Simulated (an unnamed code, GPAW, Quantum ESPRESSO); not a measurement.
# Angle-resolved view of monolayer T-CdI2, part 7 of 7

Aim: the bands that angle-resolved photoemission would see on monolayer T-CdI2, and the vacuum level.

unnamed code, Quantum ESPRESSO 7.5 and GPAW 26.7.0; DFT, PBEsol, plane-wave PAW, default files, scalar-relativistic (the session's first sound run).

So far, gap on the k-mesh (eV): step 2 (the crystal that the slab is cut from, PBEsol) 2.27; step 3 (relaxation, PBEsol) 2.54; step 4 (bands by layer, PBEsol) 2.54; step 5 (with spin–orbit coupling, PBEsol spin-orbit) 2.23; step 6 (the same cell in Quantum ESPRESSO) 2.52.

**10. GPAW, plane waves**

This step: DFT, PBEsol, PAW datasets of GPAW, plane waves, scalar-relativistic (GPAW 26.7.0).

GPAW, with its own PAW datasets and plane waves, is a further check on the main run's cell.

run.py

```python
import json
import numpy as np
from ase import Atoms
from ase.parallel import paropen
from gpaw import GPAW, PW, FermiDirac, Mixer, MixerDif, setup_paths

setup_paths.insert(0, '.')
atoms = Atoms(['I', 'Cd', 'I'],
              cell=[[4.286228, 0.0, 0.0], [-2.143114, 3.711982, 0.0], [0.0, 0.0, 18.443446]],
              scaled_positions=[[-0.0, -0.0, 0.590398], [0.333333, 0.666667, 0.500019], [0.666667, 0.333333, 0.409639]],
              pbc=(True, True, True))
params = dict(mode=PW(420),
              xc='PBEsol',
              kpts={'size': (6, 6, 1), 'gamma': True},
              occupations=FermiDirac(0.02),
              nbands=-8,
              maxiter=200,
              txt='gs.txt',
              mixer=Mixer(0.05, 8, 80))
atoms.calc = calc = GPAW(**params)
atoms.get_potential_energy()
ef = calc.get_fermi_level()
nk, ns = len(calc.get_ibz_k_points()), calc.get_number_of_spins()
out = dict(free=atoms.get_potential_energy(force_consistent=True), ef=ef, nel=calc.get_number_of_electrons(), cell=atoms.cell[:], frac=atoms.get_scaled_positions(wrap=False),
           eig=[[calc.get_eigenvalues(k, s) for k in range(nk)] for s in range(ns)], forces=atoms.get_forces(apply_constraint=False))
out['v'] = calc.get_electrostatic_potential().mean(axis=(0, 1))
out['site_potential'] = calc.get_atomic_electrostatic_potentials()
dos = calc.dos(shift_fermi_level=False)
e = ef + np.arange(-30, 12, 0.05)
out['e'], out['dos'] = e - ef, dos.raw_dos(e, width=0.12)
kpts = [[0.333333, 0.333333, 0.0], [0.316667, 0.316667, 0.0], [0.3, 0.3, 0.0], [0.283333, 0.283333, 0.0], ..., [0.35, 0.3, 0.0]]  # list cut here
bands = calc.fixed_density(kpts=kpts, symmetry='off', txt='bands.txt', convergence={'bands': -2})
out['band_e'] = [[bands.get_eigenvalues(k, s) for k in range(len(kpts))] for s in range(ns)]
bands.write('bands.gpw', mode='all')
with paropen('out.json', 'w') as f:
    json.dump(out, f, default=lambda a: a.tolist())
```

Run with:

```console
$ gpaw-setup -f PBEsol I > setup.log
$ gpaw-setup -f PBEsol Cd > setup.log
$ OMP_NUM_THREADS=1 mpirun -n 4 gpaw python run.py > run.log
```

Numbers of over 12 decimals in the logs are rounded to 6 here.

What it wrote:

```text
__  _  _
 | _ |_)|_||  |
 |__||  | ||/\| - 26.7.0

units:  Angstrom and eV
cores:  4
OpenMP: True

Versions:

Paths:

Git-hashes:

OMP_NUM_THREADS: 1

Environment variables:
  GPAW_CPUPY:          False
  GPAW_DEBUG:          False
  GPAW_MPI_BACKEND:    cgpaw
  GPAW_MPI_OPTIONS:    None
  GPAW_NO_C_EXTENSION: False
  GPAW_NO_GPU_MPI:     False
  GPAW_TRACE:          False
  GPAW_USE_GPUS:       False

Input parameters:
  mode=PW(ecut=420.0),
  kpts=MonkhorstPack(size=(6, 6, 1), gamma=True),
  maxiter=200,
  mixer=Pulay(name='pulay', nmaxold=8, beta=0.05, weight=80, sigma=0.015, g_ss=None),
  nbands=-8,
  occupations=Occupations(name='fermi-dirac', width=0.02, fixmagmom=False),
  xc=XC(name='PBEsol')

Diagonalizing LCAO Hamiltonian
Converting LCAO to pw mode

       I
         Cd

             I

Atoms  # Å, Bohr magnetons
|   | symbol |         x |        y |         z |    initial magnetic moments |
|---|--------|-----------|----------|-----------|-----------------------------|
| 0 |      I |  0.000000 | 0.000000 | 10.888974 | ( 0.0000,  0.0000,  0.0000) |
| 1 |     Cd | -0.000002 | 2.474656 |  9.222073 | ( 0.0000,  0.0000,  0.0000) |
| 2 |      I |  2.143116 | 1.237326 |  7.555155 | ( 0.0000,  0.0000,  0.0000) |

Unit cell  # Å
| periodic |         x |        y |         z |   lengths |     angles |
|----------|-----------|----------|-----------|-----------|------------|
|      yes |  4.286228 | 0.000000 |  0.000000 |  4.286228 |  90.000000 |
|      yes | -2.143114 | 3.711982 |  0.000000 |  4.286228 |  90.000000 |
|      yes |  0.000000 | 0.000000 | 18.443446 | 18.443446 | 120.000002 |

Number of symmetries: 1
Symmetry operations  # r_c * U_cc + t_c -> r_c
|   | kind |            matrix            |
|---|------|------------------------------|
| 0 |  E   |  1, 0, 0,  0, 1, 0,  0, 0, 1 |

BZ-sampling:
  Number of BZ points: 36
  Number of IBZ points: 20

  Monkhorst-Pack size: [6, 6, 1]
  Monkhorst-Pack shift: [0.083333, 0.083333, 0.0]

K-points  # in reciprocal-cell coordinates
|     |                                coordinates |     weight |
|-----|--------------------------------------------|------------|
|   0 | (  0.00000000,   0.00000000,   0.00000000) | 0.02777778 |
|   1 | (  0.00000000,   0.16666667,   0.00000000) | 0.05555556 |
|   2 | (  0.00000000,   0.33333333,   0.00000000) | 0.05555556 |
|   3 | (  0.00000000,   0.50000000,   0.00000000) | 0.02777778 |
|   4 | (  0.16666667,  -0.33333333,   0.00000000) | 0.05555556 |
|   5 | (  0.16666667,  -0.16666667,   0.00000000) | 0.05555556 |
|   6 | (  0.16666667,   0.00000000,   0.00000000) | 0.05555556 |
|   7 | (  0.16666667,   0.16666667,   0.00000000) | 0.05555556 |
|   8 | (  0.16666667,   0.33333333,   0.00000000) | 0.05555556 |
|   9 | (  0.16666667,   0.50000000,   0.00000000) | 0.05555556 |
| ... |                                            |            |
|  19 | (  0.50000000,   0.50000000,   0.00000000) | 0.02777778 |

Plane wave coefficients: 5799
Cutoff: 420.0 eV

Spin-components: 1 (collinear spins)
Bands:           21
Projectors:      16
Spin-degeneracy: 2
Datatype:        complex128

  Storage: CPU
  Wave functions: 38_351_040 bytes (9_587_760 per core)
  Projectors: 42_003_520 bytes (10_500_880 per core)

Parallelization:
  kpt:    4
  domain: 1
  band:   1

Density:
  Valence electrons: 26.0
  Components: 1
  Grid points: [21 21 90]
  Charge: 0.0  # |e|

Potential:
  Grid points: [21 21 90]

species:
  I:
    name:    Iodine
    Z:       53.0
    valence: 7
    core:    46
    charge:  0.0  # [|e|]
    compensation charges:
      type: gauss
      rc: 0.37  # [Å]
      lmax: 2
    cutoffs:
      filter: 2.06  # [Å]
      core: 2.90  # [Å]
    projectors
    | kind |    occ | energy [eV] | rcut [Å] |
    |------|--------|-------------|----------|
    |   5s |  2.000 |     -17.423 |    1.164 |
    |   5p |  5.000 |      -7.100 |    1.164 |
    |    s |        |       9.788 |    1.164 |
    |    p |        |      20.112 |    1.164 |
    |    d |        |       0.000 |    1.164 |

    Using partial waves for I as LCAO basis

  Cd:
    name:    Cadmium
    Z:       48.0
    valence: 12
    core:    36
    charge:  0.0  # [|e|]
    compensation charges:
      type: gauss
      rc: 0.38  # [Å]
      lmax: 2
    cutoffs:
      filter: 2.12  # [Å]
      core: 2.62  # [Å]
    projectors
    | kind |    occ | energy [eV] | rcut [Å] |
    |------|--------|-------------|----------|
    |   5s |  2.000 |      -5.696 |    1.191 |
    |   5p |  0.000 |      -1.145 |    1.228 |
    |   4d | 10.000 |     -11.735 |    1.164 |
    |    s |        |      21.516 |    1.191 |
    |    p |        |      26.066 |    1.228 |
    |    d |        |      15.476 |    1.164 |

    Using partial waves for Cd as LCAO basis

Reference energy: -539022.310916  # eV

eigensolver:
  PPCG
  Converge bands: occupied
  niter=2

density mixing:
  Pulay-Mixer
  Linear mixing parameters: 0.05
  Old densities: 8
  Fourier metric: weight=80, sigma=0.015

occupation numbers:
  Fermi-Dirac:
    width: 0.0200  # eV

poisson solver:
  ecut: 3360.0  # eV

xc functional:
  name: PBEsol with 2 nearest neighbor stencil

convergence criteria:
- Maximum [total energy] change in last 3 cyles: 0.0005 eV / valence electron
- Maximum integral of absolute [dens]ity change: 0.0001 electrons / valence electron
- Maximum integral of absolute [eigenst]ate change: 4e-08 eV^2 / valence electron
maximum number of iterations: 200

SCF iterations
|iter     |      energy | eigst |  dens |
|---------|-------------|-------|-------|
|iter:   1|   -6.747201 | -0.88 |       |
|iter:   2|   -6.672436 | -2.60 | -1.34 |
|iter:   3|   -6.451326 | -1.81 | -1.39 |
|iter:   4|   -6.435599 | -3.55 | -1.57 |
|iter:   5|   -6.425821 | -3.39 | -1.70 |
|iter:   6|   -6.423347c| -4.17 | -2.10 |
|iter:   7|   -6.423252c| -5.07 | -2.70 |
|iter:   8|   -6.423185c| -5.19 | -2.83 |
|iter:   9|   -6.423182c| -6.21 | -3.34 |
|iter:  10|   -6.423179c| -6.67 | -3.53 |
|iter:  11|   -6.423179c| -7.54c| -4.15c|

Converged in 11 steps
Energy contributions relative to reference atoms: (reference = -539022.310916)

Energy contributions:
  Kinetic:          19.589975
  Coulomb:         -17.741957
  Zero:              0.113025
  External:          0.000000
  Xc:               -8.384223
  Entropy:          -0.000000
  Spinorbit:         0.000000
  ----------------------------
  Free energy:      -6.423179
  Extrapolated:     -6.423179

dipole moment: (-10.138807, -18.442074, 0.000130)  # |e|*Ang

Fermi level: -1.255
Eigenvalues  # (at kpt = [0.000, 0.000, 0.000])
| band index |      eig [eV] | occ [0-2] |
|------------|---------------|-----------|
|          0 |       -15.026 |     2.000 |
|        ... |               |           |
|          5 |       -10.275 |     2.000 |
|          6 |       -10.275 |     2.000 |
|          7 |        -6.285 |     2.000 |
|          8 |        -3.798 |     2.000 |
|          9 |        -3.421 |     2.000 |
|         10 |        -3.421 |     2.000 |
|         11 |        -3.112 |     2.000 |
|         12 |        -3.112 |     2.000 |
|         13 |        -0.218 |     0.000 |
|         14 |         1.282 |     0.000 |
|         15 |         2.941 |     0.000 |
|         16 |         3.040 |     0.000 |
|         17 |         3.088 |     0.000 |
|         18 |         3.088 |     0.000 |
|         19 |         4.019 |     0.000 |
|         20 |         5.165 |     0.000 |

Gap: 2.543 eV
Transition (v -> c):
  (s=0, k=5, n=12, [0.17, -0.17, 0.00]) -> (s=0, k=19, n=13, [0.50, 0.50, 0.00])
Direct/indirect transitions are different
Direct gap: 2.694 eV
Transition at: (s=0, k=19, n=12, [0.50, 0.50, 0.00])

Forces  # eV/Ang
|        x |        y |        z |
|----------|----------|----------|
| -0.00001 | -0.00000 |  0.03240 |  # I    0
|  0.00000 | -0.00001 | -0.00009 |  # Cd   1
| -0.00000 |  0.00000 | -0.03248 |  # I    2

```

This step gave:

```
free energy                                                         : -6.423 eV
Fermi energy                                                        : -1.255 eV
gap on the k-mesh                                                   : 2.543 eV
ionisation potential, upper face                                    : 6.415 eV
upper vacuum level less the lowest empty level (Kohn–Sham affinity) : 3.872 eV
ionisation potential, lower face                                    : 6.415 eV
```

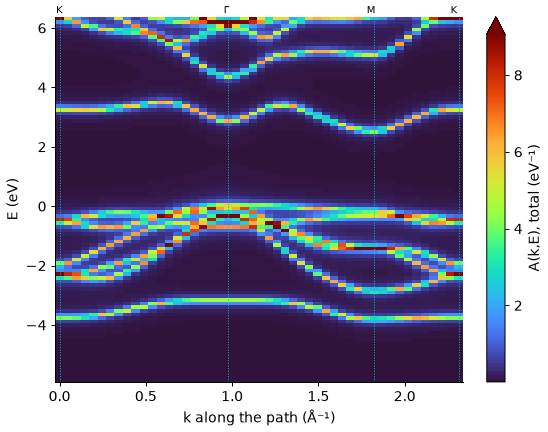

A(k,E), total over k along the path and E. Zero: valence-band maximum.

Peaks of A(k,E) at the labelled points: for each region the eleven nearest the zero at most, each over 6 % of that point's highest, and the highest may be left out; weight and spread sum the levels within three half widths or 0.3 eV, so near peaks share levels. Peaks of the spectral function, the first 40 of 60 rows:

```
point  weight on  E (eV)  A (1/eV)  weight near the peak  rms spread of levels (eV)
    K      total   -3.73     6.259                     1                          0
    K      total   -2.31     12.59                     2                          0
    K      total   -1.95     6.455                     1                          0
    K      total   -0.47      12.4                     2                          0
    K      total    3.27     6.314                     1                          0
    K      total    6.33     12.72                     2                          0
    K        top   -3.73      1.47                 0.235                          0
    K        top   -2.31      3.84                 0.609                          0
    K        top   -1.95     2.457                 0.384                          0
    K        top   -0.47     4.247                 0.685                          0
    K        top    3.27       1.7                 0.269                          0
    K        top    6.33     3.291                 0.517                          0
    K     middle   -3.73     1.573                 0.252                          0
    K     middle   -2.31     2.174                 0.348                          0
    K     middle   -0.47     1.227                 0.198                          0
    K     middle    3.27     1.825                 0.289                          0
    K     middle    6.33     3.951                 0.622                          0
    Γ      total   -3.17     6.149                     1                          0
    Γ      total   -0.69     6.648                     1                          0
    Γ      total   -0.31     12.97                     2                          0
    Γ      total   -0.01     13.06                     2                          0
    Γ      total    2.89     6.367                     1                          0
    Γ      total    4.39     6.382                     1                          0
    Γ      total    6.05      9.09                     4                       0.06
    Γ      total    6.19     16.91                     4                       0.06
    Γ        top   -3.17      1.59                 0.258                          0
    Γ        top   -0.69     2.059                 0.307                          0
    Γ        top   -0.31     4.877                 0.752                          0
    Γ        top   -0.01     5.096                 0.782                          0
    Γ        top    2.89     1.564                 0.245                          0
    Γ        top    4.39     1.934                 0.303                          0
    Γ        top    6.17     3.926                 0.951                      0.057
    Γ     middle   -3.17      1.64                 0.267                          0
    Γ     middle   -0.69     0.726                 0.112                          0
    Γ     middle   -0.31     0.695                 0.106                          0
    Γ     middle   -0.01     0.605                 0.092                          0
    Γ     middle    2.89     1.374                 0.216                          0
    Γ     middle    4.39     0.712                 0.111                          0
    Γ     middle    6.19     4.541                 0.757                      0.029
    M      total   -3.81     6.341                     1                          0
```

From the valence-band maximum. Table of planar mean, electrostatic potential by z:

```
z (Å)  planar mean, electrostatic potential (eV)
    0                                       6.42
    2                                       6.42
    4                                       6.41
    6                                       5.91
    8                                      -5.74
   10                                      -1.05
   12                                       4.53
   14                                       6.41
   16                                       6.42
   18                                       6.42
```

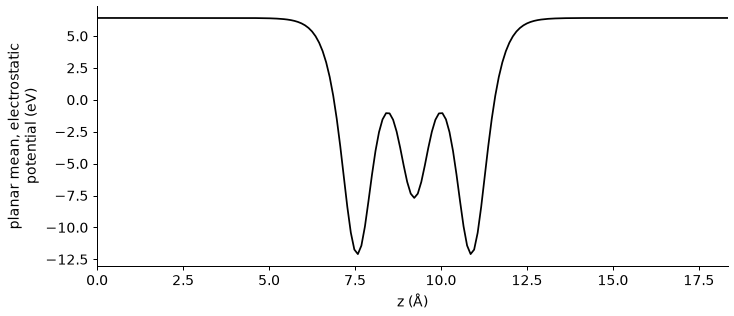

Planar mean, electrostatic potential, plotted against z.

The DOS has structure finer than the step of the table below, so its rows give means over 1 eV, whole bins alone (the curve runs from -13.2 to 6.8 eV). Peaks (eV: height): -11.3: 12.8, -7.2: 31.3, -3.7: 4.08, -1.4: 6.49, -0.6: 8.20, 5.9: 6.85, 6.3: 7.61.

The DOS by E, zero at the valence-band maximum; means over each step:

```
E (eV)  DOS (states/eV/cell)
   -12                 0.945
   -11                  3.05
   -10                     0
    -9                     0
    -8                 0.107
    -7                  9.89
    -6                     0
    -5                     0
    -4                  1.14
    -3                  1.62
    -2                  2.30
    -1                  3.88
     0                  3.06
     1                     0
     2                0.0528
     3                  1.82
     4                 0.171
     5                 0.840
     6                  3.90
```

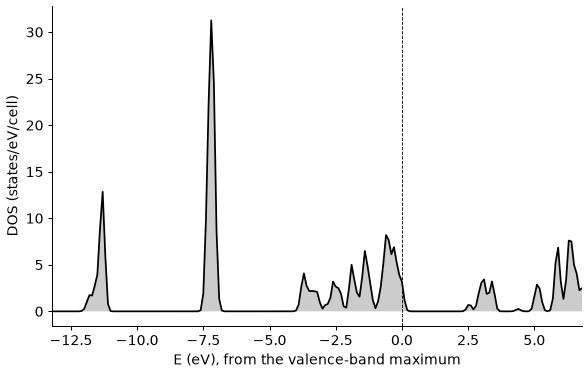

DOS, plotted against E.

Levels are drawn here with a half width of 0.05 eV, so heights of A(k,E) don't compare between steps with other widths.

**11. Cross-check between programs**

Each program ran the same cell and functional with its own potentials and basis. Levels are from each run's zero of energy.

```
                             quantity  unnamed    QE   GPAW
ionisation potential, upper face (eV)    6.41   6.41   6.42
                      level at K (eV)   -2.32  -2.33  -2.32
                      level at K (eV)   -1.95  -1.97  -1.96
                      level at K (eV)   -0.48  -0.48  -0.48
                      level at K (eV)    3.27   3.25   3.27
                      level at Γ (eV)   -0.69  -0.70  -0.70
                      level at Γ (eV)   -0.31  -0.32  -0.32
                      level at Γ (eV)   -0.01  -0.01  -0.01
                      level at Γ (eV)    2.88   2.86   2.88
                      level at M (eV)   -1.42  -1.41  -1.42
                      level at M (eV)   -1.39  -1.41  -1.40
                      level at M (eV)   -0.35  -0.35  -0.35
                      level at M (eV)   -0.15  -0.15  -0.15
```

**12. What came out**

| Quantity | Value |
| --- | --- |
| ionisation potential | 6.41 eV |
| electron affinity (Kohn–Sham) | 3.87 eV |

**Reading.** The valence top of monolayer T-CdI2 lies 6.41 eV below the vacuum and the lowest empty level 3.87 eV without spin–orbit coupling (6.07 and 3.84 eV with it). The gap on the path is indirect, from a point between Γ and M to M; with spin–orbit coupling it is indirect, from Γ to M, 2.23 eV. The scalar-relativistic gap is 0.27 eV wider than in the crystal as given, the usual direction, since the bands that disperse along the stacking narrow in few sheets; relaxation of the sheet may add to it. At 21.2 eV the valence spectrum has its highest listed peaks within 9.85 eV at 0.5 eV (I 5p), 1.4 eV (I 5p), 2.4 eV (I 5p) and 7.3 eV (Cd 4d). At 1486.7 eV the valence spectrum has its highest listed peak within 13 eV at 7.3 eV (Cd 4d). The shell named is the one with most of the intensity, cross sections included, not always the one with most states there. In the main run, from 1486.7 eV towards hard X-rays the I 5s share grows by 18 points, as its cross section falls more slowly with photon energy than those of the shells it gains on. With spin-orbit coupling on, the ionisation potential moves from 6.41 to 6.07 eV. The plane-wave programs agree on the ionisation potential, upper face to 0.01 eV. Over the 12 levels in this table, those of QE differ from the unnamed code's by 0.009 eV on average and 0.021 eV at most, matching each to the nearest level within 0.3 eV. Over the 12 levels in this table, those of GPAW differ from the unnamed code's by 0.005 eV on average and 0.011 eV at most, matching each to the nearest level within 0.3 eV. The structure comes from a computed Materials Project entry, not from a measurement. The in-plane lattice is the parent's, not this functional's own, and band edges are sensitive to such strain. Semilocal functionals put filled localised shells such as Cd 4d too near the top of the filled states. The affinity uses the Kohn–Sham gap, which is too small, so the true affinity is lower and the true ionisation potential usually higher.

[Logs are printed without paths, hosts, clocks, repeated set-up lines and the standing remarks that a program may print on its own settings, such as how far it seeks lower states.]

[Hosts, paths, dates, database ids (printed as entryN), source tags and the programs' standing remarks are cut or masked in the printed files.]

[Maps of the electrostatic potential energy from the unnamed code leave out the sawtooth potential of an applied field or a dipole correction, so their vacuum need not be flat; work functions include it.]
